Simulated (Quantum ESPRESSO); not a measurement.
**Energy of ZnCu₂SnS₄ along an even scaling of the cell**

System: ZnCu₂SnS₄ (I-4, 8 atoms in the cell).
Method: Kohn-Sham DFT of a periodic cell, LDA, GBRV 1.5 LDA, no spin polarisation (Quantum ESPRESSO 7.5).

The 7 runs differ only in the geometry, by an even scaling of the cell at fixed fractional positions. The structure derives from an entry of the Crystallography Open Database.

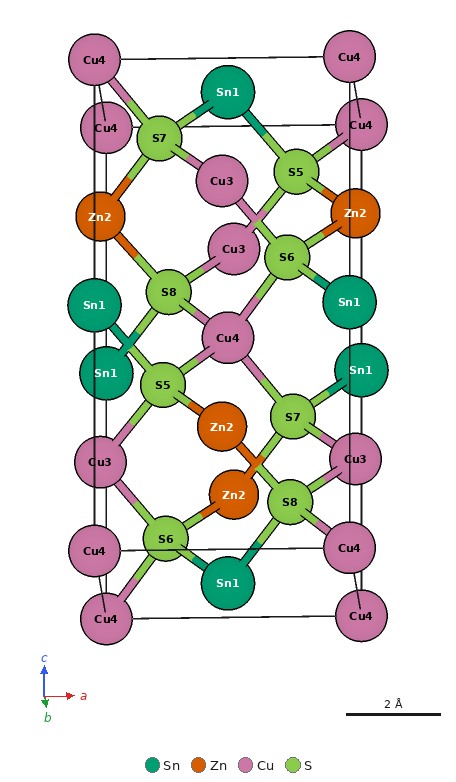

Figure 1. The structure of run 4 (ball-and-stick view of the cell 2 times as large as that of the calculation, set on its symmetry axes, seen at an oblique angle; atoms are numbered from 1 in the order of the input). An atom can appear more than once, as a periodic image.

## Input of run 4
```
&CONTROL
  calculation = 'scf'
  prefix = 'pwscf'
  outdir = './tmp'
  pseudo_dir = './pseudo'
  tprnfor = .true.
  tstress = .true.
  disk_io = 'nowf'
/
&SYSTEM
  ibrav = 0
  nat = 8
  ntyp = 4
  ecutwfc = 68
  ecutrho = 544
  nbnd = 62
  occupations = 'smearing'
  smearing = 'fd'
  degauss = 0.00367493
/
&ELECTRONS
  conv_thr = 1.6d-09
  electron_maxstep = 120
  mixing_beta = 0.5
/
ATOMIC_SPECIES
Sn   118.7100 sn_lda_v1.4.uspp.F.UPF
Zn    65.3800 zn_lda_v1.uspp.F.UPF
Cu    63.5460 cu_lda_v1.2.uspp.F.UPF
S     32.0600 s_lda_v1.4.uspp.F.UPF
CELL_PARAMETERS angstrom
  -2.7171000000    2.7171000000    5.4248000000
   2.7171000000   -2.7171000000    5.4248000000
   2.7171000000    2.7171000000   -5.4248000000
ATOMIC_POSITIONS crystal
Sn     0.5000000000    0.5000000000    0.0000000000
Zn     0.2500000000    0.7500000000    0.5000000000
Cu     0.7500000000    0.2500000000    0.5000000000
Cu     0.0000000000    0.0000000000    0.0000000000
S      0.6279900000    0.6283900000    0.5128000000
S      0.8848100000    0.3720100000    0.0004000000
S      0.1155900000    0.1151900000    0.4872000000
S      0.3716100000    0.8844100000    0.9996000000
K_POINTS automatic
3 3 3 0 0 0
```

Command:
```bash
OMP_NUM_THREADS=1 mpirun -n 2 pw.x -nk 2 -in pw.in > pw.out
```

Lattice vectors (Å) and fractional positions of run 4:
```
  -2.717100    2.717100    5.424800
   2.717100   -2.717100    5.424800
   2.717100    2.717100   -5.424800
Sn  0.500000  0.500000  0.000000
Zn  0.250000  0.750000  0.500000
Cu  0.750000  0.250000  0.500000
Cu  0.000000  0.000000  0.000000
S   0.627990  0.628390  0.512800
S   0.884810  0.372010  0.000400
S   0.115590  0.115190  0.487200
S   0.371610  0.884410  0.999600
```

Run 6 differs from it as follows:
```diff
-  -2.7171000000    2.7171000000    5.4248000000
-   2.7171000000   -2.7171000000    5.4248000000
-   2.7171000000    2.7171000000   -5.4248000000
+  -2.7528554161    2.7528554161    5.4961871338
+   2.7528554161   -2.7528554161    5.4961871338
+   2.7528554161    2.7528554161   -5.4961871338
```

## Results, with one run withheld

```tsv
run	volume per atom (Å³)	free energy per atom, from the lowest run given (meV)	pressure (GPa)	gap on the mesh (eV)
1	18.823	0.19	0.89	0.42
2	19.224	0.00	−1.02	0.33
3	19.624	4.22	−2.65	0.25
4	20.025	12.29	−4.10	0.18
5	20.425	23.75	−5.37	0.11
6	20.826	?	?	?
7	21.226	55.23	−7.45	0.00
```

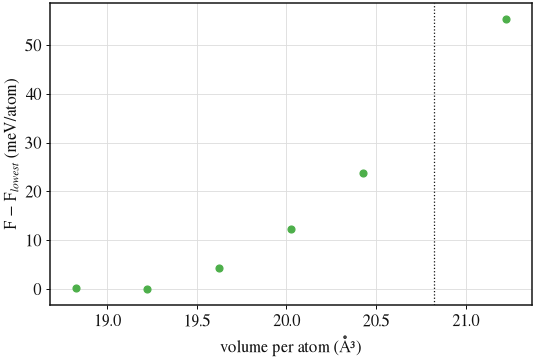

Figure 2. Free energy per atom of the runs given; the dotted line marks run 6.

Estimate the energy of run 6 from the others.

A cubic polynomial in V^(−2/3) (the Birch–Murnaghan form), fitted to the 6 runs given, misses them by at most 0.01 meV per atom. With x = V^(−2/3) − 0.13633 Å⁻², it reads F = 8.6617 − 4621.2 x + 5.7337e+05 x² + 2.4813e+06 x³ (meV per atom). At run 6 it gives 38.21 meV per atom, and the run itself gives 38.19. The slope of the fit gives a pressure −dF/dV of −6.32 GPa there, and the run prints −6.49 GPa. The two needn't agree exactly: the fit is approximate, and the printed stress is taken on a finite basis. The fit has its minimum at 19.037 Å³ per atom, where V d²F/dV² gives 88.7 GPa. Cell shape and fractional positions are held, so this is the stiffness under even scaling; the relaxed bulk modulus wasn't computed. The gap on the mesh goes, without turning, from 0.42 eV in run 1 to 0.00 eV in run 7; run 6 has 0.05 eV. These are gaps of this functional on this mesh, which can miss the band edges; they aren't the measured gap.

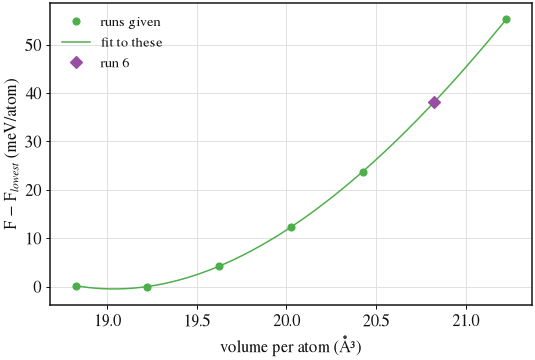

Figure 3. The fit and the withheld run.

## Some lines of the output (run 6)
```
[...]
     total energy              =   -1523.85706057 Ry
     total energy              =   -1523.85799789 Ry
     total energy              =   -1523.85811590 Ry
     total energy              =   -1523.85814661 Ry
     total energy              =   -1523.85814842 Ry
     total energy              =   -1523.85814846 Ry
     total energy              =   -1523.85814862 Ry
     total energy              =   -1523.85814864 Ry
     total energy              =   -1523.85814865 Ry
     the Fermi energy is     7.3566 ev
!    total energy              =   -1523.85814865 Ry
     The total energy is F=E-TS. E is the sum of the following terms:
     Computing stress (Cartesian axis) and pressure
          total   stress  (Ry/bohr**3)                   (kbar)     P=      -64.88
```

Notes: Points of doubt noted for this run: coarse mesh. So coarse a mesh can miss the band edges, so the true gap of this method can be much smaller, or zero. The k-point mesh is coarse for a cell of this size, so the results may not be converged.

Cost: 7 timed runs behind this (LDA single point; inputs of 8 atoms) needed 2.8 to 3.4 min of wall time each (median 3.2 min), on 2 MPI ranks of Arm Neoverse V2. The hosts were shared with other jobs.
